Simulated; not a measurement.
# Ba2EuN2 (model structure) sheet: optical absorption

Wanted: the polarisability per area and the absorbance of a Ba2EuN2 (model structure) sheet. The cell was made here by substitution or stacking, whether or not such a phase is known.

Calculated with an electronic-structure code; DFT, PBE+U, plane-wave PAW, default files, scalar-relativistic, independent-particle optical response without local fields.

### 1. Set-up

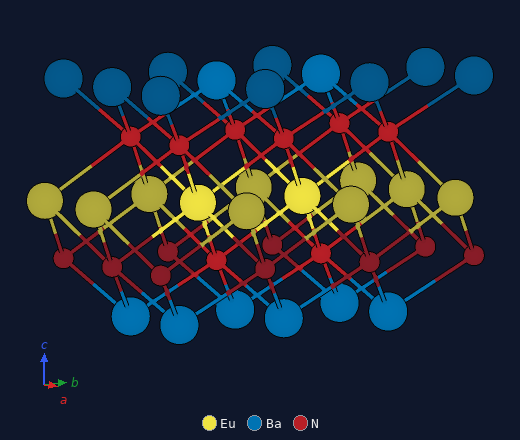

The cell as given, from the side, with the c axis up (europium yellow, barium blue, nitrogen red). 1×2×1 cells are drawn. Some periodic images of atoms are drawn too.

The cell holds 5 atoms: 1 Eu, 2 Ba and 2 N. Cell: a = 3.938 Å, b = 3.938 Å, c = 35.622 Å, α = 90.0°, β = 90.0°, γ = 120.0°. All Ca replaced by Eu in a single layer of Ba2CaN2. Vacuum lies along c. The height across the vacuum is the one that the program set for its solve, not the one typed.

### 2. Relaxation

The structure was built or cut out here, so it is relaxed before any spectrum is computed.

This step: DFT, PBE+U, plane-wave PAW, default files, scalar-relativistic, relaxation.

File input.yaml:

```yaml
crystal:
  lattice:
    - [3.9376759, 0.0, 0.0]
    - [-1.96883796, 3.41012737, 0.0]
    - [0.0, 0.0, 21.75876208]
  atoms:
    - { symbol: Eu, position: [0.66666667, 0.33333333, 0.5], spin: 7.0 }
    - { symbol: Ba, position: [0.0, 0.0, 0.36416507] }
    - { symbol: Ba, position: [0.33333333, 0.66666667, 0.63583493] }
    - { symbol: "N", position: [0.0, 0.0, 0.5725753] }
    - { symbol: "N", position: [0.33333333, 0.66666667, 0.4274247] }
  periodic: [true, true, false]
magnetization:
  spin_polarized: true
kpoints:
  mp_grid: { grid: [8, 8, 1] }
scf:
  occupations: { method: fermi_dirac, width: 0.05 }
hamiltonian:
  xc: pbe
  pseudopotentials: { kind: paw }
  hubbard: [{ species: Eu, l: f, u_eff: 6 }]
output:
  forces: true
  stress: true
relax:
  f_tol: 0.02
  max_steps: 50
  cell: {}
```

The run is started by

```sh
dft run input.yaml --threads 4 --pin off --max-ram 8192MiB --backend cpu --events-out ev --progress --plain --runs-dir out
```

Numbers of over 12 decimals in the logs are rounded to 6 here.

Log:

```text
Warning: crystal.periodic: the lattice vector that does not repeat stood 0.000° off the slab's normal, 21.759 Å along it as the deck builds it. The run solves the slab on a vector along the normal, 35.622 Å long, with every atom where it was (on the deck's vector they left 15.85 Å outside them, and the widest stretch free of ions among them is 1.58 Å). A fractional position that the run reports is one of the run's ce [...]
crystal.periodic: the lattice vector that does not repeat stood 0.000° off the slab's normal, 21.759 Å along it as the deck builds it. The run solves the slab on a vector along the normal, 35.622 Å long, with every atom where it was (on the deck's vector they left 15.85 Å outside them, and the widest stretch free of ions among them is 1.58 Å). A fractional position that the run reports is one of the run's cell, which [...]
Eu: projections on atomic orbitals take those of the free atom [Kr 4d10] 4f7 5s2 5p6 5d0 6s2, of charge +0.00 (hamiltonian.pseudopotentials.projection_atoms); the dataset's partial waves leave at most 1.0e-3 of an orbital's norm unspanned inside its sphere
Ba: projections on atomic orbitals take those of the free atom [Kr 4d10] 5s2 5p6 6s2, of charge +0.00 (hamiltonian.pseudopotentials.projection_atoms); the dataset's partial waves leave at most 9.7e-6 of an orbital's norm unspanned inside its sphere
N: projections on atomic orbitals take those of the free atom [He] 2s2 2p3, of charge +0.00 (hamiltonian.pseudopotentials.projection_atoms); the dataset's partial waves leave at most 9.3e-9 of an orbital's norm unspanned inside its sphere
Engine: dft, aarch64-unknown-linux-gnu
Pseudopotentials: kind: paw
Pseudopotential: Eu, paw, valence charge 17, recommended cutoff 420 eV (normal), Eu.paw
Pseudopotential: Ba, paw, valence charge 10, recommended cutoff 420 eV (normal), Ba.paw
Pseudopotential: N, paw, valence charge 5, recommended cutoff 420 eV (normal), N.paw
Functional definition: PBE
  parameter kappa = 0.804
  parameter beta = 0.066725
  exchange = pbe_x(kappa = kappa, mu = beta*pi^2/3)
  correlation = pbe_c(beta = beta)
Crystal: 5 atoms, lattice volume = 478.337 Å³
Basis set: ecut = 420 eV, 9479 PW (Γ), exchange–correlation on 54×54×480 points (8 copies of the dense FFT grid, shifted against one another)
Bands: 33, of which v1, the nominal top of the filled ones, is band 24 counted from 1 (23 counted from 0)
Symmetry: 12 space group operations
Space group: P-3m1 (ITA 164), of the structure as read, at distance tolerance 7.8e-5 Å
Magnetic group: BNS 164.85 (UNI 1315), of the structure as read, at distance tolerance 7.8e-5 Å
k-points: 10 of 64
Non-local potential: Eu, projectors of the file, l = 0: 3, l = 1: 2, l = 2: 2, l = 3: 3
Non-local potential: Ba, projectors of the file, l = 0: 3, l = 1: 2, l = 2: 2, l = 3: 2
Non-local potential: N, projectors of the file, l = 0: 2, l = 1: 2, l = 2: 1
PAW form: soft (Blöchl's): semilocal exchange-correlation on the pseudo side does not see the compensation charge
PAW one-centre angular grid: Eu, 590 points (default); XC on 64 Gauss nodes
PAW one-centre angular grid: Ba, 194 points (default); XC on 64 Gauss nodes
PAW one-centre angular grid: N, 110 points (default); XC on 64 Gauss nodes
Initial density: superposition of atomic densities (neutral atoms: chi_scale 0, normalization atom)
Starting moments: Σ|m| = 7 μB on 1 of 5 sites
Initial wavefunctions: pseudopotential atomic-orbital guess
Functional: x = pbe(κ = 0.804, μ = 0.219515), c = pbe(β = 0.066725)
SCF iter   1: F=—  HF=-21444.021647 eV  |F-HF|=—  |Δ(HF+E_count)|=         —  Δρ=9.72e-2 (↑9.72e-2 ↓7.83e-2)  dr2=5.03e1  dr2_m=2.93e1  M=7.000 μB ∫|m|=7.290 μB  β_m=1.00  ethr=3.10e-3  ⟨swp⟩=20.1  Hψ=6617  notcnv=0  defer=2
preconditioner: auto → Resta (q_TF=auto, 1.853 Å⁻¹)  ε∞=1.7  [insulator: Δε(μ)=3.223 eV  Ē_g=13.166 eV  σ=0.050 eV  W_gap=1.00  n_scr=38 (ndim 8)  ℏωp=10.9 eV  f_vac=0.663  D(μ)=0.00/eV (n_scr^D=0)  ε∞_Penn≈1.7  vacuum switching on, ρ_ref=1.3e-2 e/Å³]
spin=Collinear: Resta preconditioning applied to the charge; magnetization (m = ρ↑ − ρ↓) channel mixes plain (no charge-response kernel on spin).
SCF iter   2: F=—  HF=-21427.634221 eV  |F-HF|=—  |Δ(HF+E_count)|=    1.64e1  Δρ=1.65e-2 (↑1.65e-2 ↓1.59e-2)  dr2=6.02e0  dr2_m=2.06e-1  M=6.853 μB ∫|m|=7.205 μB  β_m=1.00  ethr=3.10e-3  ⟨swp⟩=8.0  Hψ=2656  notcnv=0  defer=72
preconditioner: auto → none  [metal: Δε(μ)=0.035 eV  Ē_g=10.941 eV  σ=0.050 eV  W_gap=0.17  n_scr=38 (ndim 8)  ℏωp=10.9 eV  f_vac=0.676  D(μ)=2.51/eV (n_scr^D=10)]
SCF iter   3: F=—  HF=-21430.306909 eV  |F-HF|=—  |Δ(HF+E_count)|=    2.67e0  Δρ=9.94e-3 (↑9.94e-3 ↓5.88e-3)  dr2=4.16e0  dr2_m=5.94e-2  M=7.000 μB ∫|m|=7.306 μB  β_m=1.00  ethr=3.10e-3  ⟨swp⟩=7.6  Hψ=2172  notcnv=0  defer=44
SCF iter   4: F=—  HF=-21434.920850 eV  |F-HF|=—  |Δ(HF+E_count)|=    4.61e0  Δρ=8.69e-2 (↑8.69e-2 ↓7.75e-3)  dr2=1.06e2  dr2_m=8.40e0  M=4.745 μB ∫|m|=5.387 μB  β_m=0.30  ethr=3.10e-3  ⟨swp⟩=12.8  Hψ=3882  notcnv=0  defer=44
SCF iter   5: F=—  HF=-21434.073401 eV  |F-HF|=—  |Δ(HF+E_count)|=   8.47e-1  Δρ=1.97e-2 (↑1.97e-2 ↓1.00e-2)  dr2=1.87e0  dr2_m=7.65e-1  M=6.781 μB ∫|m|=7.366 μB  β_m=1.00  ethr=3.10e-3  ⟨swp⟩=8.8  Hψ=2165  notcnv=0  defer=37
SCF iter   6: F=—  HF=-21434.406011 eV  |F-HF|=—  |Δ(HF+E_count)|=   3.33e-1  Δρ=1.00e-2 (↑1.00e-2 ↓1.97e-3)  dr2=1.92e0  dr2_m=9.72e-2  M=6.995 μB ∫|m|=7.353 μB  β_m=1.00  ethr=3.10e-3  ⟨swp⟩=6.5  Hψ=1632  notcnv=0  defer=46
SCF iter   7: F=—  HF=-21434.995995 eV  |F-HF|=—  |Δ(HF+E_count)|=   5.90e-1  Δρ=7.88e-3 (↑7.88e-3 ↓1.34e-3)  dr2=7.59e-1  dr2_m=5.50e-2  M=6.962 μB ∫|m|=7.337 μB  β_m=0.30  ethr=3.10e-3  ⟨swp⟩=4.2  Hψ=999  notcnv=0  defer=50
Mixer restart at iter 7: flushing history
spin-set hold released at iteration 7 (site moments contracting): the magnetisation degrees of freedom join the quasi-Newton model from the next iteration; the mixer history was flushed
SCF iter   8: F=—  HF=-21436.041104 eV  |F-HF|=—  |Δ(HF+E_count)|=    1.05e0  Δρ=4.33e-2 (↑4.33e-2 ↓3.32e-3)  dr2=2.85e1  dr2_m=2.08e0  M=5.787 μB ∫|m|=6.390 μB  β_m=0.10  ethr=1.62e-3  ⟨swp⟩=8.4  Hψ=2034  notcnv=0  defer=48  recentre
SCF iter   9: F=—  HF=-21435.179392 eV  |F-HF|=—  |Δ(HF+E_count)|=   8.62e-1  Δρ=8.11e-3 (↑8.11e-3 ↓1.61e-3)  dr2=1.17e0  dr2_m=5.53e-2  M=6.980 μB ∫|m|=7.339 μB  β_m=0.03  ethr=1.62e-3  ⟨swp⟩=8.0  Hψ=2047  notcnv=0  defer=46
[...]
cell:  # Å, volume = 461.9895 Å³
    - [3.869806, 5.673989970825582e-9, 0]
    - [-1.934903, 3.351350, 0]
    - [0, 0, 35.622400]
  atoms:
    - { symbol: Eu, position: [0.666667, 0.333333, 0.305408] }
    - { symbol: Ba, position: [-4.6220010740397187e-17, -3.852701330170575e-17, 0.222555] }
    - { symbol: Ba, position: [0.333333, 0.666667, 0.388261] }
    - { symbol: N, position: [-4.562670108559717e-17, -3.9120322956505774e-17, 0.351628] }
    - { symbol: N, position: [0.333333, 0.666667, 0.259189] }
--- Search for a lower minimum behind the relaxation: the rows below count on from the relaxation's ---
SCF iter   1: F=—  HF=-21444.136527 eV  |F-HF|=—  |Δ(HF+E_count)|=         —  Δρ=9.88e-2 (↑9.88e-2 ↓7.99e-2)  dr2=4.89e1  dr2_m=2.92e1  M=7.000 μB ∫|m|=7.278 μB  β_m=1.00  ethr=3.10e-3  ⟨swp⟩=20.8  Hψ=7056  notcnv=0  defer=2
preconditioner: auto → Resta (q_TF=auto, 1.864 Å⁻¹)  ε∞=1.7  [insulator: Δε(μ)=3.116 eV  Ē_g=13.243 eV  σ=0.050 eV  W_gap=1.00  n_scr=20 (ndim 8)  ℏωp=11.1 eV  f_vac=0.663  D(μ)=0.00/eV (n_scr^D=0)  ε∞_Penn≈1.7  vacuum switching on, ρ_ref=1.3e-2 e/Å³]
spin=Collinear: Resta preconditioning applied to the charge; magnetization (m = ρ↑ − ρ↓) channel mixes plain (no charge-response kernel on spin).
[...]
SCF iter   8: F=—  HF=-21435.085346 eV  |F-HF|=—  |Δ(HF+E_count)|=   5.85e-1  Δρ=3.05e-3 (↑3.05e-3 ↓1.34e-3)  dr2=9.49e-2  dr2_m=5.17e-3  M=6.903 μB ∫|m|=7.333 μB  β_m=0.30  ethr=1.94e-4  ⟨swp⟩=5.7  Hψ=1697  notcnv=0  defer=66
Mixer restart at iter 8: flushing history
spin-set hold released at iteration 8 (site moments contracting): the magnetisation degrees of freedom join the quasi-Newton model from the next iteration; the mixer history was flushed
SCF iter   9: F=—  HF=-21435.325567 eV  |F-HF|=—  |Δ(HF+E_count)|=   2.40e-1  Δρ=2.33e-3 (↑2.33e-3 ↓9.25e-4)  dr2=3.82e-2  dr2_m=9.28e-3  M=6.838 μB ∫|m|=7.278 μB  β_m=0.41  ethr=1.94e-4  ⟨swp⟩=4.9  Hψ=1633  notcnv=0  defer=40
SCF iter  10: F=—  HF=-21435.584093 eV  |F-HF|=—  |Δ(HF+E_count)|=   2.59e-1  Δρ=6.74e-3 (↑6.74e-3 ↓1.13e-3)  dr2=7.49e-1  dr2_m=3.72e-2  M=6.987 μB ∫|m|=7.359 μB  β_m=0.26  ethr=8.12e-5  ⟨swp⟩=6.5  Hψ=1852  notcnv=0  defer=48  recentre
SCF iter  11: F=—  HF=-21435.539277 eV  |F-HF|=—  |Δ(HF+E_count)|=   4.48e-2  Δρ=2.01e-3 (↑2.01e-3 ↓1.43e-3)  dr2=2.32e-1  dr2_m=1.61e-3  M=6.829 μB ∫|m|=7.332 μB  β_m=0.24  ethr=8.12e-5  ⟨swp⟩=7.1  Hψ=1970  notcnv=0  defer=56
SCF iter  12: F=—  HF=-21435.563491 eV  |F-HF|=—  |Δ(HF+E_count)|=   2.42e-2  Δρ=2.14e-3 (↑2.14e-3 ↓4.64e-4)  dr2=8.63e-2  dr2_m=3.41e-3  M=6.938 μB ∫|m|=7.346 μB  β_m=0.28  ethr=8.12e-5  ⟨swp⟩=5.7  Hψ=1740  notcnv=0  defer=43
SCF iter  13: F=—  HF=-21435.558876 eV  |F-HF|=—  |Δ(HF+E_count)|=   4.61e-3  Δρ=7.17e-4 (↑7.17e-4 ↓3.14e-4)  dr2=9.90e-3  dr2_m=3.23e-4  M=6.912 μB ∫|m|=7.342 μB  β_m=0.64  ethr=8.12e-5  ⟨swp⟩=3.1  Hψ=898  notcnv=0  defer=33
SCF iter  14: F=—  HF=-21435.559537 eV  |F-HF|=—  |Δ(HF+E_count)|=   6.61e-4  Δρ=3.73e-4 (↑3.73e-4 ↓1.52e-4)  dr2=1.93e-3  dr2_m=1.77e-4  M=6.902 μB ∫|m|=7.350 μB  β_m=0.65  ethr=2.11e-5  ⟨swp⟩=3.5  Hψ=1209  notcnv=0  defer=30
SCF iter  15: F=—  HF=-21435.559447 eV  |F-HF|=—  |Δ(HF+E_count)|=   9.00e-5  Δρ=4.90e-5 (↑4.90e-5 ↓4.28e-5)  dr2=6.79e-5  dr2_m=5.33e-6  M=6.912 μB ∫|m|=7.362 μB  β_m=0.62  ethr=4.12e-6  ⟨swp⟩=2.7  Hψ=949  notcnv=0  defer=30
SCF iter  16: F=—  HF=-21435.559555 eV  |F-HF|=—  |Δ(HF+E_count)|=   1.08e-4  Δρ=1.78e-4 (↑1.78e-4 ↓2.97e-5)  dr2=4.64e-4  dr2_m=3.54e-5  M=6.916 μB ∫|m|=7.367 μB  β_m=0.62  ethr=1.44e-7  ⟨swp⟩=3.0  Hψ=1291  notcnv=0  defer=30
SCF iter  17: F=—  HF=-21435.559542 eV  |F-HF|=—  |Δ(HF+E_count)|=   1.24e-5  Δρ=3.16e-5 (↑3.16e-5 ↓1.52e-5)  dr2=1.06e-5  dr2_m=1.34e-6  M=6.914 μB ∫|m|=7.370 μB  β_m=0.65  ethr=1.44e-7  ⟨swp⟩=2.2  Hψ=1084  notcnv=0  defer=30
SCF iter  18: F=—  HF=-21435.559544 eV  |F-HF|=—  |Δ(HF+E_count)|=   2.02e-6  Δρ=1.67e-5 (↑1.67e-5 ↓6.11e-6)  dr2=3.45e-6  dr2_m=3.60e-7  M=6.915 μB ∫|m|=7.372 μB  β_m=0.75  ethr=2.26e-8  ⟨swp⟩=2.4  Hψ=977  notcnv=0  defer=30
SCF iter  19: F=—  HF=-21435.559545 eV  |F-HF|=—  |Δ(HF+E_count)|=   6.42e-7  Δρ=6.78e-6 (↑6.78e-6 ↓2.63e-6)  dr2=5.71e-7  dr2_m=6.55e-8  M=6.915 μB ∫|m|=7.373 μB  β_m=0.74  ethr=7.35e-9  ⟨swp⟩=2.1  Hψ=926  notcnv=0  defer=29
SCF iter  20: F=—  HF=-21435.559545 eV  |F-HF|=—  |Δ(HF+E_count)|=   1.97e-7  Δρ=4.00e-6 (↑4.00e-6 ↓9.62e-7)  dr2=2.10e-7  dr2_m=2.21e-8  M=6.916 μB ∫|m|=7.374 μB  β_m=0.87  ethr=1.21e-9  ⟨swp⟩=2.6  Hψ=1001  notcnv=0  defer=29
SCF iter  21: F=-21435.559545 eV  HF=-21435.559545 eV  |F-HF|=5.76e-9  |Δ(HF+E_count)|=   4.40e-8  Δρ=3.95e-7 (↑3.95e-7 ↓3.17e-7)  dr2=7.18e-9  dr2_m=1.24e-10  M=6.916 μB ∫|m|=7.375 μB  ethr=2.13e-10  ⟨swp⟩=3.5  Hψ=1447  notcnv=0
SCF 1 converged in 21 iterations: F = -21435.559545 eV  dr2 = 7.18e-9
WARN: a single-point calculation of the run's input, under the relaxation's own `scf.mixing.negative_modes` where the relaxation goes by `scf.lower_state_search: light` itself or types `scf.max_iter`, was made at the relaxed geometry, from the atoms, in 21 SCF iterations in all. It converged +0.0 meV from the relaxation's final energy, with moments (6.75, 0.00, 0.00, -0.11, -0.11 Bohr magnetons, atom by atom), which  [...]
SCF converged after 10 iterations
Magnetization: 6.9162 μB (26.9581 up, 20.0419 down)
Absolute magnetization: 7.3754 μB (∫|ρ↑−ρ↓|, with the PAW one-centre terms)
Spin contamination: 0.0917 ħ² per cell (⟨S²⟩ above its minimum at these occupations)
Per-site moments (μB) at R_I (Å): [(6.754331, 1.144836), (0.00313878, 1.067309), (0.00313878, 1.067309), (-0.106188, 1.067309), (-0.106188, 1.067309)]
Free energy (F): -21435.559545 eV
Harris-Foulkes:  -21435.559545 eV  (|F-HF|=7.28e-11)
Internal energy: -21435.539948 eV  (E = F + TS)
E sigma→0 (E₀):  -21435.549747 eV
Entropy (-TS):   -0.019597 eV (-3.919 meV/atom)
Fermi energy:    -2.152409 eV
--- Per-component energies (eV) ---
  E_band       = -599.146832
  E_kinetic    = 948.400930
  E_local      = -102335.315007  (includes V_loc(G=0)·N_el)
  E_nonlocal   = 682.119463
  E_hartree    = 50543.615409
  E_xc         = -635.561890
  E_vxc        = -629.763764  (∫ρ·V_xc dr)
  E_hubbard    = 0.357647  (on-site DFT+U / exact-exchange correction)
  E_vhub       = -20.011187  (the Hubbard potential's part of the band-sum identity)
  E_paw        = -17094.172568  (= ΣΔE_a)
  E_vpaw       = -331.809055  (= ΣTr[D̂ρ^β])
  E_aug_tail   = 0.000173  (compensation charges beyond the density's cutoff)
  E_ewald      = 46455.015895
  E_smearing   = -0.019597  (= −TS)
  E_closure    = 0.000000  (closes the sum)
  Σ components = -21435.559545   (vs F -21435.559545, Δ=0.00e0)
--- Forces (eV/Å), atoms counted from 1 ---
  atom   1  Eu     0.00000000    -0.00000000     0.00000000
  atom   2  Ba    -0.00000000    -0.00000000    -0.00023603
  atom   3  Ba     0.00000000     0.00000000     0.00023603
  atom   4  N      0.00000000     0.00000000    -0.00058493
  atom   5  N     -0.00000000    -0.00000000     0.00058493
  max |Σ_I F_I| component: 2.89e-17 eV/Å
--- 2D stress c σ (N/m, compression-positive) ---
        0.000828       0.000000       0.000000
        0.000000       0.000828      -0.000000
        0.000000      -0.000000       0.000000
  P = ½ c Tr σ = 0.0008 N/m
--- Relaxed structure (8 steps of the walk, 7 accepted, 2 SCFs on fresh bases) ---
  F+E_penalty+E_count = -21435.55954524 eV   max|allowed force component| = 5.849e-4 eV/Å   (the final SCF, on the basis selected at the relaxed cell)
  cell:  # Å, volume = 461.9895 Å³
    - [3.869806, 5.673989970825582e-9, 0]
    - [-1.934903, 3.351350, 0]
    - [0, 0, 35.622400]
  atoms:
    - { symbol: Eu, position: [0.666667, 0.333333, 0.305408] }
    - { symbol: Ba, position: [-4.6220010740397187e-17, -3.852701330170575e-17, 0.222555] }
    - { symbol: Ba, position: [0.333333, 0.666667, 0.388261] }
    - { symbol: N, position: [-4.562670108559717e-17, -3.9120322956505774e-17, 0.351628] }
    - { symbol: N, position: [0.333333, 0.666667, 0.259189] }
```

Elapsed: 83 s, on 4 threads of Arm Neoverse V2, shared host; peak memory 1.2 GiB.

With the open boundary the program solves in a cell lengthened to 35.6 Å along the normal; volumes below are of that cell.

Step by step:

| step | energy less that of the first step (eV) | largest force component (eV/Å) | volume (Å³) |
| --- | --- | --- | --- |
| 1 | 0.0000 | 0.5575 | 478.34 |
| 2 | 0.3976 | 1.8317 | 466.07 |
| 3 | -0.0662 | 0.1801 | 470.82 |
| 4 | -0.0700 | 0.2267 | 467.03 |
| 5 | -0.0810 | 0.0282 | 464.08 |
| 6 | -0.0816 | 0.0042 | 462.97 |
| 7 | -0.0818 | 0.0002 | 462.51 |
| 8* | -0.0780 | 0.0002 | 462.51 |
| 9 | -0.0782 | 0.0006 | 461.99 |
| 10* | -0.0780 | 0.0006 | 461.99 |
| 10* | -0.0780 | 0.0006 | 461.99 |

Relaxation steps marked * repeat the geometry before them on a plane-wave basis chosen anew for their cell, so energy and pressure can jump there. Relaxation step 2 was tried and not accepted.

Forces are held to the 12 operations that the run works with; a distortion that breaks them can't arise in this run.

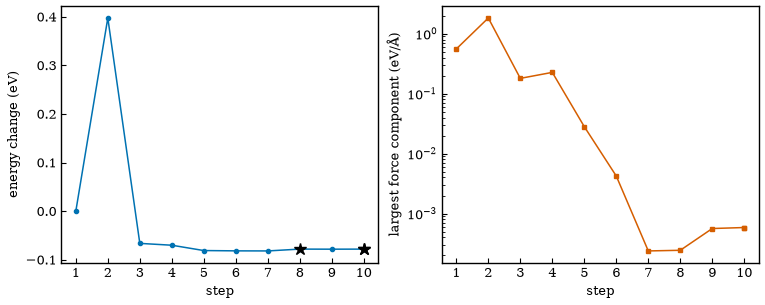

Energy and largest force along the relaxation. Stars mark steps on a basis chosen anew.

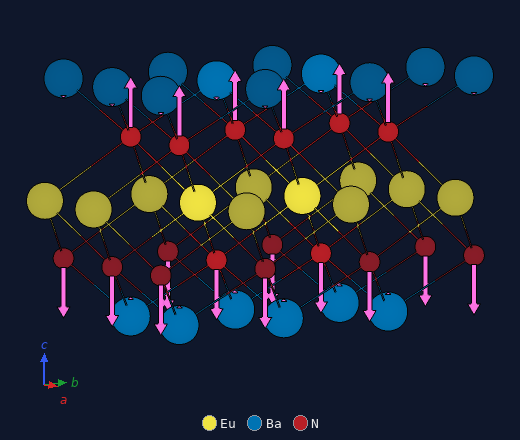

Displacements in the relaxation, exaggerated, measured against the changing cell; the longest in the cell stands for 0.07 Å. 1×2×1 cells are drawn. Some periodic images of atoms are drawn too.

| cell as run | before | after | change |
| --- | --- | --- | --- |
| a (Å) | 3.938 | 3.870 | -1.7 % |
| b (Å) | 3.938 | 3.870 | -1.7 % |

The atoms that moved most (Å, along periodic axes as changes of fractional coordinates times the final cell, across vacuum about the mean position):

| atom | dx | dy | dz | length |
| --- | --- | --- | --- | --- |
| N4 | 0.000 | 0.000 | 0.067 | 0.067 |
| N5 | 0.000 | 0.000 | -0.067 | 0.067 |

The relaxed structure:

```xyz
5
Lattice="3.8698 0.0000 0.0000 -1.9349 3.3513 0.0000 0.0000 0.0000 35.6224" Properties=species:S:1:pos:R:3
Eu    1.9349    1.1171   10.8794
Ba    0.0000    0.0000    7.9280
Ba    0.0000    2.2342   13.8308
N     0.0000    0.0000   12.5258
N     0.0000    2.2342    9.2329
```

The relaxation ends with a largest force component of 5.9e-4 eV/Å.

[end of part 1 of 2]

[Logs are printed without paths, hosts, clocks, repeated set-up lines and the standing remarks that a program may print on its own settings, such as how far it seeks lower states.]

[Hosts, paths, dates, database ids (printed as entryN), source tags and the programs' standing remarks are cut or masked in the printed files.]
